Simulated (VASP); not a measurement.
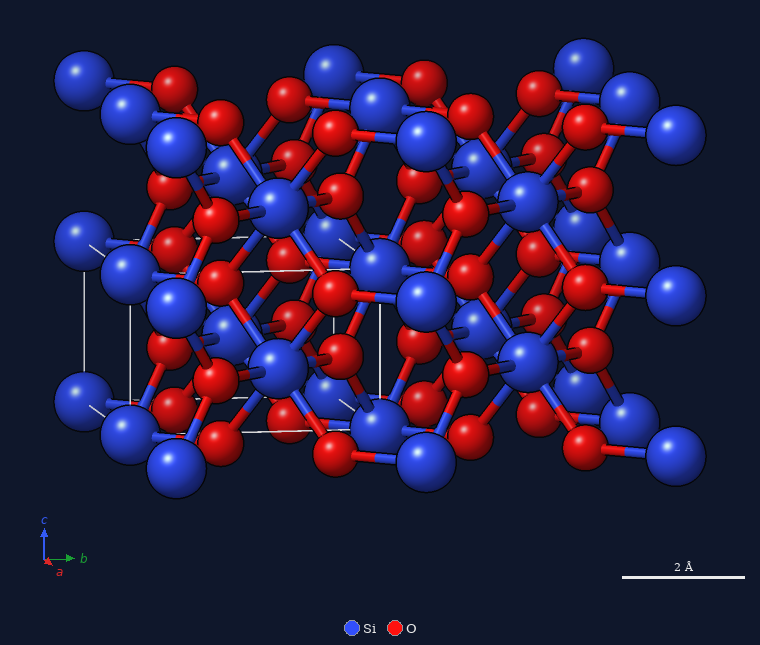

Fig. 1: The structure as given in the input (ball-and-stick view of the cell of the calculation, repeated 2 × 2 × 2, seen slightly off an axis). Near neighbours in the crystal (not all of them lie inside the picture): Si has 6 O at 1.76 to 1.81 Å; O has 3 Si at 1.76 to 1.81 Å.

**Born-charge calculation, with input and output: SiO$_{2}$ (part 1 of 3)**

The run: Born-charge calculation of SiO$_{2}$ (P4₂/mnm, 6 atoms in the cell). Method and program: Kohn-Sham DFT of a periodic cell, LDA, VASP PAW LDA potentials, recommended, no spin polarisation (VASP 6.6.1).

The structure derives from an entry of the Crystallography Open Database.

INCAR:
```
SYSTEM = SiO2
  PREC = Accurate
  ENCUT = 600
  EDIFF = 1E-8
  ISMEAR = 0
  SIGMA = 0.02
  LREAL = .FALSE.
  LASPH = .TRUE.
  NELM = 100
  ALGO = Normal
  ISIF = 2
  LWAVE = .FALSE.
  LCHARG = .FALSE.
  GGA = CA
  LEPSILON = .TRUE.
  IBRION = 8
  NSW = 1
```

KPOINTS:
```
regular mesh
0
G
  6 6 8
  0 0 0
```

POSCAR:
```
SiO2
1.0
    4.1865000000      0.0000000000      0.0000000000
    0.0000000000      4.1865000000      0.0000000000
    0.0000000000      0.0000000000      2.6684000000
Si O
2 4
Direct
    0.0000000000      0.0000000000      0.0000000000
    0.5000000000      0.5000000000      0.5000000000
    0.3059000000      0.3059000000      0.0000000000
    0.1941000000      0.8059000000      0.5000000000
    0.6941000000      0.6941000000      0.0000000000
    0.8059000000      0.1941000000      0.5000000000
```

Hardware: 1 thread of Intel Xeon (Granite Rapids), 64 GiB of memory available, shared host.

Launched with:
```bash
cat potpaw_LDA.64/Si/POTCAR potpaw_LDA.64/O/POTCAR > POTCAR
mpirun -np 1 vasp_std > vasp.out
```

OSZICAR:
```
N       E                     dE             d eps       ncg     rms          rms(c)
DAV:   1     0.176475908440E+03    0.17648E+03   -0.19920E+04  2016   0.174E+03
DAV:   2    -0.492514343680E+02   -0.22573E+03   -0.21710E+03  2684   0.344E+02
DAV:   3    -0.567829472379E+02   -0.75315E+01   -0.75097E+01  2400   0.668E+01
DAV:   4    -0.568457421720E+02   -0.62795E-01   -0.62700E-01  2392   0.686E+00
DAV:   5    -0.568464627667E+02   -0.72059E-03   -0.72045E-03  2312   0.721E-01    0.177E+01
DAV:   6    -0.520747033164E+02    0.47718E+01   -0.19070E+01  2268   0.306E+01    0.843E+00
DAV:   7    -0.520130231688E+02    0.61680E-01   -0.52878E-01  2352   0.506E+00    0.302E+00
DAV:   8    -0.519829964472E+02    0.30027E-01   -0.16931E-02  2292   0.137E+00    0.109E+00
DAV:   9    -0.519777781196E+02    0.52183E-02   -0.46447E-03  2332   0.713E-01    0.233E-01
DAV:  10    -0.519777978197E+02   -0.19700E-04   -0.35174E-04  2324   0.168E-01    0.560E-02
[... 134 further cycles ...]
RMM:   3    -0.348157122698E+00   -0.13291E-02   -0.10330E-03  5089   0.215E-01    0.125E-01
RMM:   4    -0.350394305788E+00   -0.22372E-02   -0.96532E-04  5138   0.204E-01    0.225E-02
RMM:   5    -0.350308398567E+00    0.85907E-04   -0.37718E-05  5984   0.434E-02    0.318E-03
RMM:   6    -0.350334139797E+00   -0.25741E-04   -0.13912E-06  6221   0.553E-03    0.950E-04
RMM:   7    -0.350333313843E+00    0.82595E-06   -0.23239E-07  6198   0.112E-03    0.138E-04
RMM:   8    -0.350333120651E+00    0.19319E-06    0.14969E-08  6260   0.281E-04    0.673E-05
RMM:   9    -0.350333217067E+00   -0.96416E-07    0.35447E-08  6008   0.179E-04    0.137E-05
RMM:  10    -0.350333569966E+00   -0.35290E-06    0.26128E-08  5877   0.157E-04    0.430E-06
RMM:  11    -0.350333525273E+00    0.44693E-07    0.31749E-08  6144   0.140E-04    0.868E-07
RMM:  12    -0.350333522386E+00    0.28872E-08   -0.36596E-08  4834   0.136E-04    0.184E-07
 Linear response finished
```

Parts of OUTCAR:
```
SYSTEM = SiO2
   PREC = Accurate
   ENCUT = 600
   EDIFF = 1E-8
   ISMEAR = 0
   LREAL = .FALSE.
   LASPH = .TRUE.
   NELM = 100
   ISIF = 2
   GGA = CA
   LEPSILON = .TRUE.
   IBRION = 8
   NSW = 1

 ion  position               nearest neighbor table
   1  0.000  0.000  0.000-   4 1.76   6 1.76   4 1.76   6 1.76   5 1.81   3 1.81
   2  0.500  0.500  0.500-   3 1.76   5 1.76   3 1.76   5 1.76   4 1.81   6 1.81
   3  0.306  0.306  0.000-   2 1.76   2 1.76   1 1.81
   4  0.194  0.806  0.500-   1 1.76   1 1.76   2 1.81
   5  0.694  0.694  0.000-   2 1.76   2 1.76   1 1.81
   6  0.806  0.194  0.500-   1 1.76   1 1.76   2 1.81

  LATTYP: Found a simple tetragonal cell.
 ALAT       =     4.1865000000
 C/A-ratio  =     0.6373820614

  Lattice vectors:

 A1 = (   4.1865000000,   0.0000000000,   0.0000000000)
 A2 = (   0.0000000000,   4.1865000000,   0.0000000000)
 A3 = (   0.0000000000,   0.0000000000,   2.6684000000)

Analysis of symmetry for initial positions (statically):
=====================================================================
 Subroutine PRICEL returns:
 Original cell was already a primitive cell.

 Routine SETGRP: Setting up the symmetry group for a
 simple tetragonal supercell.

 Subroutine GETGRP returns: Found 16 space group operations
 (whereof  8 operations were pure point group operations)
 out of a pool of 16 trial point group operations.

The static configuration has the point symmetry D_2h.
 The point group associated with its full space group is D_4h.

Analysis of symmetry for dynamics (positions and initial velocities):
=====================================================================
 Subroutine PRICEL returns:
 Original cell was already a primitive cell.

 Routine SETGRP: Setting up the symmetry group for a
 simple tetragonal supercell.

 Subroutine GETGRP returns: Found 16 space group operations
 (whereof  8 operations were pure point group operations)
 out of a pool of 16 trial point group operations.

The dynamic configuration has the point symmetry D_2h.
 The point group associated with its full space group is D_4h.

 Subroutine INISYM returns: Found 16 space group operations
 (whereof  8 operations are pure point group operations),
 and found     1 'primitive' translations

----------------------------------------------------------------------------------------

                                     Primitive cell

  volume of cell :      46.7685

  direct lattice vectors                    reciprocal lattice vectors
     4.186500000  0.000000000  0.000000000     0.238863012  0.000000000  0.000000000
     0.000000000  4.186500000  0.000000000     0.000000000  0.238863012  0.000000000
     0.000000000  0.000000000  2.668400000     0.000000000  0.000000000  0.374756408

  length of vectors
     4.186500000  4.186500000  2.668400000     0.238863012  0.238863012  0.374756408

  position of ions in fractional coordinates (direct lattice)
     0.000000000  0.000000000  0.000000000
     0.500000000  0.500000000  0.500000000
     0.305900000  0.305900000  0.000000000
     0.194100000  0.805900000  0.500000000
     0.694100000  0.694100000  0.000000000
     0.805900000  0.194100000  0.500000000

  ion indices of the primitive-cell ions
   primitive index   ion index
                 1           1
                 2           2
                 3           3
                 4           4
                 5           5
                 6           6

----------------------------------------------------------------------------------------

 KPOINTS: regular mesh

Automatic generation of k-mesh.
 Grid dimensions read from file:
 generate k-points for:    6    6    8

 Generating k-lattice:

  Cartesian coordinates                     Fractional coordinates (reciprocal lattice)
     0.039810502  0.000000000  0.000000000     0.166666667  0.000000000  0.000000000
     0.000000000  0.039810502  0.000000000     0.000000000  0.166666667  0.000000000
     0.000000000  0.000000000  0.046844551     0.000000000  0.000000000  0.125000000

  Length of vectors
     0.039810502  0.039810502  0.046844551

  Shift w.r.t. Gamma in fractional coordinates (k-lattice)
     0.000000000  0.000000000  0.000000000

 Subroutine IBZKPT returns following result:
 ===========================================

 Found     50 irreducible k-points:

 Following reciprocal coordinates:
            Coordinates               Weight
  0.000000  0.000000  0.000000      1.000000
  0.166667  0.000000  0.000000      4.000000
  0.333333  0.000000  0.000000      4.000000
  0.500000  0.000000  0.000000      2.000000
  0.166667  0.166667  0.000000      4.000000
  0.333333  0.166667  0.000000      8.000000
  0.500000  0.166667  0.000000      4.000000
  0.333333  0.333333  0.000000      4.000000
  0.500000  0.333333  0.000000      4.000000
  0.500000  0.500000  0.000000      1.000000
  0.000000  0.000000  0.125000      2.000000
  0.166667  0.000000  0.125000      8.000000
  0.333333  0.000000  0.125000      8.000000
  0.500000  0.000000  0.125000      4.000000
  0.166667  0.166667  0.125000      8.000000
  0.333333  0.166667  0.125000     16.000000
  0.500000  0.166667  0.125000      8.000000
  0.333333  0.333333  0.125000      8.000000
  0.500000  0.333333  0.125000      8.000000
  0.500000  0.500000  0.125000      2.000000
  0.000000  0.000000  0.250000      2.000000
  0.166667  0.000000  0.250000      8.000000
  0.333333  0.000000  0.250000      8.000000
  0.500000  0.000000  0.250000      4.000000
 [... further k-points ...]
   k-points           NKPTS =     50   k-points in BZ     NKDIM =     50   number of bands    NBANDS=     20
   number of dos      NEDOS =    301   number of ions     NIONS =      6
   total plane-waves  NPLWV =  31104
   dimension x,y,z NGX =    36 NGY =   36 NGZ =   24
   dimension x,y,z NGXF=    72 NGYF=   72 NGZF=   48
   ions per type =               2   4
   NGX,Y,Z   is equivalent  to a cutoff of  14.30, 14.30, 14.95 a.u.
   NGXF,Y,Z  is equivalent  to a cutoff of  28.59, 28.59, 29.90 a.u.
 SYSTEM =  SiO2
   PREC   = accura    normal or accurate (medium, high low for compatibility)
   ISTART =      0    job   : 0-new  1-cont  2-samecut
   ICHARG =      2    charge: 1-file 2-atom 10-const
   ISPIN  =      1    spin polarized calculation?
   LNONCOLLINEAR =      F non collinear calculations
   LSORBIT =      F    spin-orbit coupling
   LASPH  =      T    aspherical Exc in radial PAW
   ENCUT  =  600.0 eV  44.10 Ry    6.64 a.u.   8.36  8.36  5.33*2*pi/ulx,y,z
   NELM   =    100;   NELMIN=  2; NELMDL= -5     # of ELM steps
   EDIFF  = 0.1E-07   stopping-criterion for ELM
   LREAL  =      F    real-space projection
   EDIFFG = 0.1E-06   stopping-criterion for IOM
   NSW    =      1    number of steps for IOM
   IBRION =      8    ionic relax: 0-MD 1-quasi-New 2-CG
   NFREE  =      0    steps in history (QN), initial steepest desc. (CG)
   ISIF   =      2    stress and relaxation
   ISYM   =      2    0-nonsym 1-usesym 2-fastsym
   POTIM  = 0.5000    time-step for ionic-motion
   TEBEG  =    0.0;   TEEND  =   0.0 temperature during run
   PSTRESS=    0.0 pullay stress
   NELECT =      32.0000    total number of electrons
   NUPDOWN=      -1.0000    fix difference up-down
   EMIN   =  10.00;   EMAX   =-10.00  energy-range for DOS
   EFERMI =   0.00;   METHOD = LEGACY
   ISMEAR =     0;   SIGMA  =   0.02  broadening in eV -4-tet -1-fermi 0-gaus
   EFERMI_NEDOS =   21; number of points for ismear=-14 and -15
   IALGO  =     38    algorithm
   IMIX   =      4    mixing-type and parameters
     AMIX     =   0.40;   BMIX     =  1.00
     AMIX_MAG =   1.60;   BMIX_MAG =  1.00
  volume/ion in A,a.u.               =       7.79        52.60
  Fermi-wavevector in a.u.,A,eV,Ry     =   1.442582  2.726084 28.314299  2.081042
  Thomas-Fermi vector in A             =   2.561086
   LORBIT       =      0    0 simple, 1 ext, 2 COOP (PROOUT), +10 PAW based schemes
   GGA     = CA    functional components
   LHFCALC =     F    Hartree Fock is set to
   AEXX    =    0.0000 exact exchange contribution
   IVDW    =     0    specifies the selected vdW correction
   LEPSILON=     T    determine dielectric tensor
   LRPA    =     F    only Hartree local field effects (RPA)
 non-spin polarized calculation
 Gauss-broadening in eV      SIGMA  =   0.02
  energy-cutoff  :      600.00
  volume of cell :       46.77
 maximum number of plane-waves:      1588
 NGX is ok and might be reduce to    36
   NGX = 17   NGY = 17   NGZ = 11

--------------------------------------- Ionic step        1  -------------------------------------------

 number of electron      32.0000003 magnetization

 E-fermi :   8.1166     XC(G=0): -12.7099     alpha+bet :-16.8129

 val. band max:        8.0342114164   @ k =   0.0000   0.0000   0.0000
 cond. band min:      13.5619822503   @ k =   0.0000   0.0000   0.0000
 fundamental gap:      5.5277708339
 Fermi energy:         8.1166224851

 k-point     1 :       0.0000    0.0000    0.0000
  band No.  band energies     occupation
      1     -14.3394      2.00000
      2     -10.6178      2.00000
      3     -10.6178      2.00000
      4     -10.3863      2.00000
      5      -2.8649      2.00000
      6       1.5223      2.00000
      7       1.5223      2.00000
      8       1.6690      2.00000
      9       2.6026      2.00000
     10       2.8786      2.00000
     11       4.8715      2.00000
     12       4.8715      2.00000
     13       5.4935      2.00000
     14       7.1360      2.00000
     15       7.1360      2.00000
     16       8.0342      2.00000
     17      13.5620      0.00000
     18      14.4749      0.00000
     19      16.3297      0.00000
     20      16.3297      0.00000

 k-point     2 :       0.1667    0.0000    0.0000
  band No.  band energies     occupation
      1     -14.1921      2.00000
      2     -11.3094      2.00000
      3     -10.5417      2.00000
      4     -10.0088      2.00000
      5      -2.6781      2.00000
      6       0.7801      2.00000
      7       1.5768      2.00000
      8       2.2195      2.00000
      9       2.7127      2.00000
     10       3.4528      2.00000
     11       4.6098      2.00000
     12       4.9346      2.00000
     13       5.5378      2.00000
     14       6.5483      2.00000
     15       7.0877      2.00000
     16       7.8148      2.00000
     17      13.9872      0.00000
     18      14.7211      0.00000
     19      16.3743      0.00000
     20      16.4149      0.00000
```

The VASP run behind this (6 atoms in its input) needed 6.3 min of wall time on one MPI rank of Intel Xeon 6975P-C (Granite Rapids). The machine was shared with other jobs, which can slow a run.
